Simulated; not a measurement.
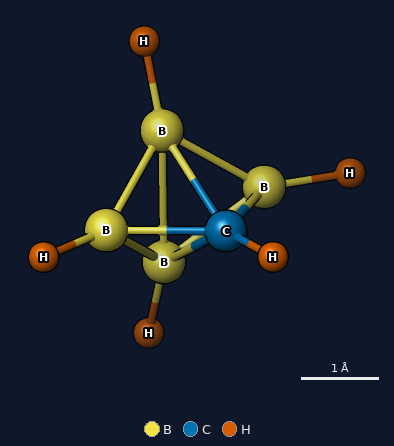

*The structure as given in the input (ball-and-stick view, seen at a tilt).*

CH5B4 (charge −1): geometry relaxation

System: CH5B4, charge −1.
Method: RKS B3LYP-D4/def2-SVPD.

The geometry: GFN2-xTB start.

**Output**
```
Functional definition: B3LYP
  name "B3LYP"
  cite "Stephens, Devlin, Chabalowski & Frisch, J. Phys. Chem. 98, 11623 (1994) doi:10.1021/j100096a001"
  cite "Becke, Phys. Rev. A 38, 3098 (1988) doi:10.1103/PhysRevA.38.3098"
  cite "Lee, Yang & Parr, Phys. Rev. B 37, 785 (1988) doi:10.1103/PhysRevB.37.785"
  cite "Vosko, Wilk & Nusair, Can. J. Phys. 58, 1200 (1980) doi:10.1139/p80-159"
  parameter a0 = 0.2
  parameter ax = 0.72
  parameter ac = 0.81
  exchange = (1 - a0 - ax)*slater_x + ax*b88_x + a0*exact_x
  correlation = (1 - ac)*vwn_rpa_c + ac*lyp_c
these checks for a lower state are left out or cut short: stability, starts, cluster_reference, orbital_swaps, neighbouring_geometries, increment
1125 factors; their error is unknown
mean field evaluation 1: about -3817.2445 eV, gradient 3.4e1 eV
mean field evaluation 2: about -3813.3199 eV, gradient 5.0e1 eV
mean field evaluation 4: about -3820.9349 eV, gradient 2.7e0 eV
mean field evaluation 8: about -3820.9587 eV, gradient 1.4e-2 eV
mean field evaluation 16: about -3820.9482 eV, gradient 7.2e-4 eV
mean field -3820.94815011 eV, -140.4172545850 hartree, gradient 2.7e-6 eV, S^2 0.000000; 0 other end points of the search recorded, 0 dependent functions left out
the calculation of the forces begins
reference -3820.94842785 eV, -140.4172647916 hartree; 16, 16 occupied and 124, 124 virtual orbitals, 1125 factors
relax step   1: F+E_penalty+E_count = -3821.32959858 eV  Δ(F+E_penalty+E_count) = +0.000e0 eV  max|allowed force component| = 1.468e0 eV/Å  Δτ_max = 0.0000 Å  (17 SCF iters, accepted)
these checks for a lower state are left out or cut short: stability, starts, cluster_reference, orbital_swaps, neighbouring_geometries, increment
1125 factors; their error is unknown
mean field -3821.04224095 eV, -140.4207123594 hartree, gradient 1.8e-6 eV, S^2 0.000000; 0 other end points of the search recorded, 0 dependent functions left out
the calculation of the forces begins
reference -3821.04251744 eV, -140.4207225202 hartree; 16, 16 occupied and 124, 124 virtual orbitals, 1125 factors
relax step   2: F+E_penalty+E_count = -3821.42267270 eV  Δ(F+E_penalty+E_count) = -9.307e-2 eV  max|allowed force component| = 5.213e-1 eV/Å  Δτ_max = 0.0510 Å  (20 SCF iters, accepted)
these checks for a lower state are left out or cut short: stability, starts, cluster_reference, orbital_swaps, neighbouring_geometries, increment
1125 factors; their error is unknown
mean field evaluation 32: about -3821.0540 eV, gradient 4.3e-5 eV
mean field -3821.05397094 eV, -140.4211434287 hartree, gradient 3.0e-6 eV, S^2 0.000000; 0 other end points of the search recorded, 0 dependent functions left out
the calculation of the forces begins
reference -3821.05424616 eV, -140.4211535428 hartree; 16, 16 occupied and 124, 124 virtual orbitals, 1125 factors
relax step   3: F+E_penalty+E_count = -3821.43408028 eV  Δ(F+E_penalty+E_count) = -1.141e-2 eV  max|allowed force component| = 5.028e-2 eV/Å  Δτ_max = 0.0193 Å  (20 SCF iters, accepted)
these checks for a lower state are left out or cut short: stability, starts, cluster_reference, orbital_swaps, neighbouring_geometries, increment
1125 factors; their error is unknown
mean field -3821.05424340 eV, -140.4211534413 hartree, gradient 2.8e-6 eV, S^2 0.000000; 0 other end points of the search recorded, 0 dependent functions left out
the calculation of the forces begins
reference -3821.05451829 eV, -140.4211635432 hartree; 16, 16 occupied and 124, 124 virtual orbitals, 1125 factors
relax step   4: F+E_penalty+E_count = -3821.43436609 eV  Δ(F+E_penalty+E_count) = -2.858e-4 eV  max|allowed force component| = 1.495e-2 eV/Å  Δτ_max = 0.0027 Å  (21 SCF iters, accepted)
```

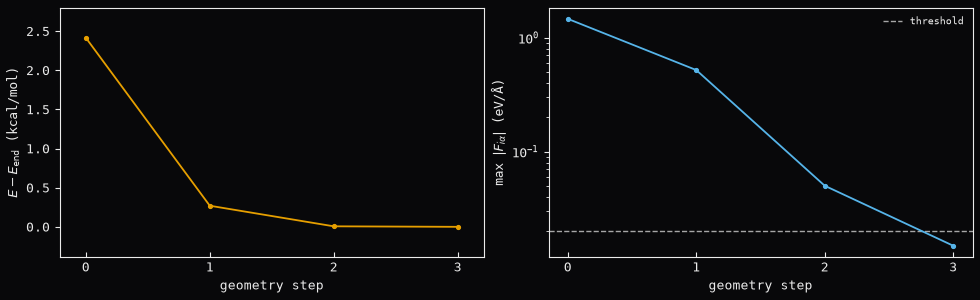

*Progress of the relaxation, step by step (the first geometry is step 0 here and step 1 in the log).*

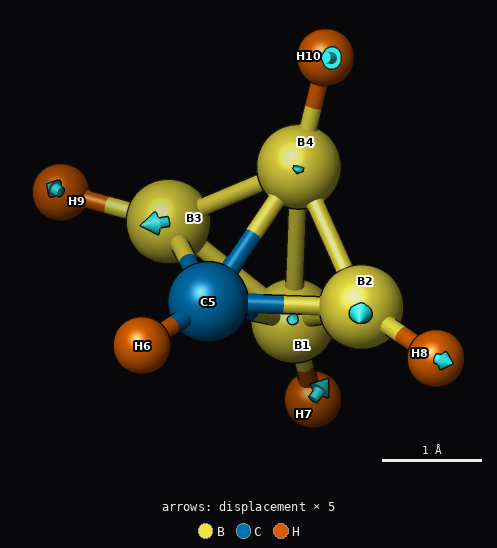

*The starting structure with the displacements as teal arrows, magnified 5 times (ball-and-stick view, seen at a tilt). The two geometries are laid on each other by the best rigid fit.*

The largest moves after the best rigid fit, 0.064 Å, are those of B2 and B3. Largest moves by element: B 0.064 Å, H 0.060 Å, C 0.002 Å. Among the contacts that change: B1–B2 1.635 → 1.669 Å, B2–B4 1.636 → 1.669 Å, B1–B4 1.853 → 1.823 Å, B1–C5 1.728 → 1.712 Å. Among the angles that change: C5–B3–H9 129.7° → 134.8°, B2–C5–B3 105.7° → 110.5°, B4–B1–H7 161.3° → 158.4°. Over 3 geometry steps the energy falls by 2.42 kcal/mol. Largest force component: 1.5 eV/Å at the start, 0.015 eV/Å at the end. (Atoms are counted from 1 in the order of the input.)

```
Total energy: -3821.43464098 eV, -140.4351327944 hartree
Atom 0 at     0.649572    -0.848073    -0.155436 Å, force     0.001696    -0.006577    -0.007622 eV/Å
Atom 1 at     0.772115     0.713987    -0.729538 Å, force    -0.006391    -0.001298     0.014044 eV/Å
Atom 2 at    -0.776383    -0.736061     0.703116 Å, force     0.009469     0.014953     0.001512 eV/Å
Atom 3 at    -0.786072     0.116674    -0.730646 Å, force    -0.001794    -0.003947    -0.009019 eV/Å
Atom 4 at     0.102587     0.550406     0.667134 Å, force    -0.003514    -0.007048    -0.003625 eV/Å
Atom 5 at     0.230498     1.241392     1.506856 Å, force     0.001046     0.003003     0.002397 eV/Å
Atom 6 at     1.479583    -1.719211    -0.142109 Å, force    -0.001127     0.003018     0.002795 eV/Å
Atom 7 at     1.511638     1.518593    -1.225742 Å, force    -0.000411    -0.001686    -0.001951 eV/Å
Atom 8 at    -1.464958    -1.267767     1.529988 Å, force    -0.000254    -0.001782    -0.002350 eV/Å
Atom 9 at    -1.718571     0.430061    -1.423612 Å, force     0.001280     0.001364     0.003819 eV/Å
Dipole moment:     0.041954     0.224015     0.271009 e Å
Checks for a lower state left out: stability, starts, cluster_reference, orbital_swaps, neighbouring_geometries, increment
```

**Trajectory as extended XYZ (Å, eV, eV/Å), 4 frames, from step=1 to step=4**
```
10
Properties=species:S:1:pos:R:3:forces:R:3 step=1 energy=-3821.32960
B     0.6604   -0.8602   -0.1556    0.0441  -0.0335   0.0050
B     0.7447    0.6605   -0.7499    0.9350   1.3575  -0.0849
B    -0.7610   -0.7496    0.6429   -0.7357  -0.2040   1.4682
B    -0.7995    0.1207   -0.7403   -0.0307   0.0229  -0.0251
C     0.1024    0.5522    0.6684   -0.1201  -0.6534  -0.7786
H     0.2299    1.2423    1.5070   -0.0025  -0.0180  -0.0212
H     1.5081   -1.7005   -0.0929    0.0859  -0.2054  -0.1144
H     1.4874    1.4963   -1.1972   -0.0039  -0.0853  -0.1427
H    -1.4370   -1.2407    1.5098   -0.0415  -0.1213  -0.1056
H    -1.7354    0.4789   -1.3923   -0.1305  -0.0593  -0.2007
10
Properties=species:S:1:pos:R:3:forces:R:3 step=2 energy=-3821.42267
B     0.6537   -0.8500   -0.1526    0.0174  -0.0541  -0.0415
B     0.7637    0.6968   -0.7374    0.3042   0.4751   0.0282
B    -0.7722   -0.7416    0.6836   -0.2240  -0.0172   0.5213
B    -0.7905    0.1204   -0.7312   -0.0234  -0.0237  -0.0580
C     0.1029    0.5528    0.6697   -0.0537  -0.2778  -0.3285
H     0.2306    1.2425    1.5080    0.0053   0.0265   0.0313
H     1.4858   -1.7179   -0.1346    0.0074  -0.0222  -0.0134
H     1.5063    1.5162   -1.2142   -0.0423  -0.0787  -0.0304
H    -1.4571   -1.2575    1.5292    0.0216  -0.0195  -0.0885
H    -1.7232    0.4383   -1.4205   -0.0124  -0.0082  -0.0206
10
Properties=species:S:1:pos:R:3:forces:R:3 step=3 energy=-3821.43408
B     0.6498   -0.8474   -0.1544    0.0089  -0.0269  -0.0209
B     0.7719    0.7129   -0.7309    0.0071   0.0370   0.0441
B    -0.7767   -0.7372    0.7018    0.0073   0.0389   0.0464
B    -0.7862    0.1175   -0.7298   -0.0127  -0.0114  -0.0293
C     0.1027    0.5511    0.6679   -0.0115  -0.0462  -0.0503
H     0.2306    1.2417    1.5073    0.0025   0.0109   0.0120
H     1.4786   -1.7202   -0.1444   -0.0027   0.0108   0.0091
H     1.5120    1.5201   -1.2241   -0.0115  -0.0184  -0.0028
H    -1.4648   -1.2664    1.5319    0.0078  -0.0006  -0.0207
H    -1.7181    0.4280   -1.4254    0.0049   0.0058   0.0124
10
Properties=species:S:1:pos:R:3:forces:R:3 step=4 energy=-3821.43437
B     0.6496   -0.8481   -0.1554    0.0017  -0.0066  -0.0076
B     0.7721    0.7140   -0.7295   -0.0064  -0.0013   0.0140
B    -0.7764   -0.7361    0.7031    0.0095   0.0150   0.0015
B    -0.7861    0.1167   -0.7306   -0.0018  -0.0039  -0.0090
C     0.1026    0.5504    0.6671   -0.0035  -0.0070  -0.0036
H     0.2305    1.2414    1.5069    0.0010   0.0030   0.0024
H     1.4796   -1.7192   -0.1421   -0.0011   0.0030   0.0028
H     1.5116    1.5186   -1.2257   -0.0004  -0.0017  -0.0020
H    -1.4650   -1.2678    1.5300   -0.0003  -0.0018  -0.0024
H    -1.7186    0.4301   -1.4236    0.0013   0.0014   0.0038
```

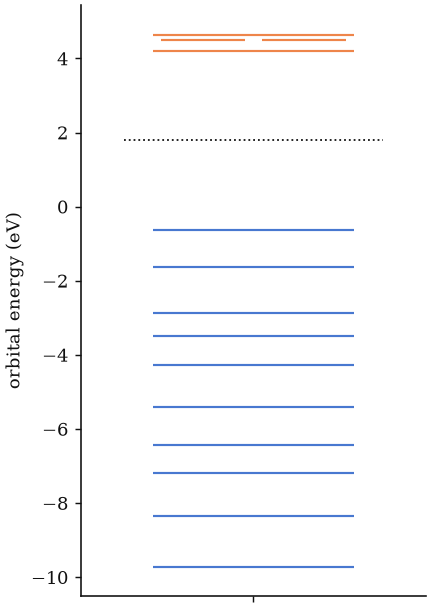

*Orbital energies near the frontier; the dotted line parts filled from empty levels, and levels within 0.02 eV of each other stand side by side.*

Highest filled −0.64 eV, lowest empty 4.20 eV, 4.84 eV apart.

The run was set up as follows.

**The input**
```yaml
crystal:
  periodic: [false, false, false]
  atoms:
    - {symbol: B, position_ang: [0.660380, -0.860170, -0.155600]}
    - {symbol: B, position_ang: [0.744650, 0.660540, -0.749900]}
    - {symbol: B, position_ang: [-0.761000, -0.749600, 0.642940]}
    - {symbol: B, position_ang: [-0.799510, 0.120710, -0.740340]}
    - {symbol: C, position_ang: [0.102400, 0.552160, 0.668360]}
    - {symbol: H, position_ang: [0.229900, 1.242320, 1.507030]}
    - {symbol: H, position_ang: [1.508120, -1.700450, -0.092880]}
    - {symbol: H, position_ang: [1.487400, 1.496250, -1.197170]}
    - {symbol: H, position_ang: [-1.436970, -1.240710, 1.509830]}
    - {symbol: H, position_ang: [-1.735360, 0.478950, -1.392260]}
basis:
  gaussian: {orbitals: def2-SVPD}
total_charge: -1
hamiltonian: {xc: {name: B3LYP}, dispersion: d4}
scf: {lower_state_search: "off"}
output: {orbitals: {seedname: orbitals}}
relax: {f_tol: 0.02, max_steps: 100}
```

Launch command:
```bash
dft run in.yaml --threads 2 --pin off --events-out ev --progress --plain --max-ram 4352MiB
```

**Key numbers**

| quantity | value |
| --- | --- |
| outcome | converged |
| total energy | −3821.4346 eV |
| mean-field energy | −3821.0545 eV |
| dispersion energy | −0.3801 eV |
| HOMO | −0.64 eV |
| LUMO | 4.20 eV |
| largest force (length of the vector) at the end | 0.018 eV/Å |
| hardware | 2 threads of Intel Xeon @ 2.50GHz, 15 GiB of memory available, shared host |
| wall time | 9.5 s (CPU time 18 s) |
| peak memory | 0.29 GiB |
